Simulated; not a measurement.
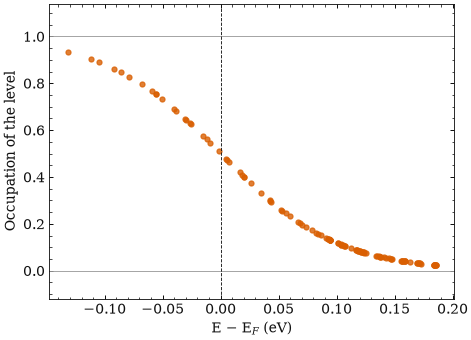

Occupations of the one-electron levels of the k mesh against their energy, from a run on Rb₂CuF₆, space group Fm-3m, 9 atoms in the cell, with the program.

Name the smearing function and its width.

Fermi-Dirac smearing with a width of 0.05 eV. The occupations stay between 0 and 1 and have long exponential tails; the slope at the Fermi level is 1/(4 × width).

Cost: a run of the calculation behind this (9 atoms in its input) needed 48 s of wall time on one thread of Arm Neoverse V2. The host was shared, and the program was a development build.
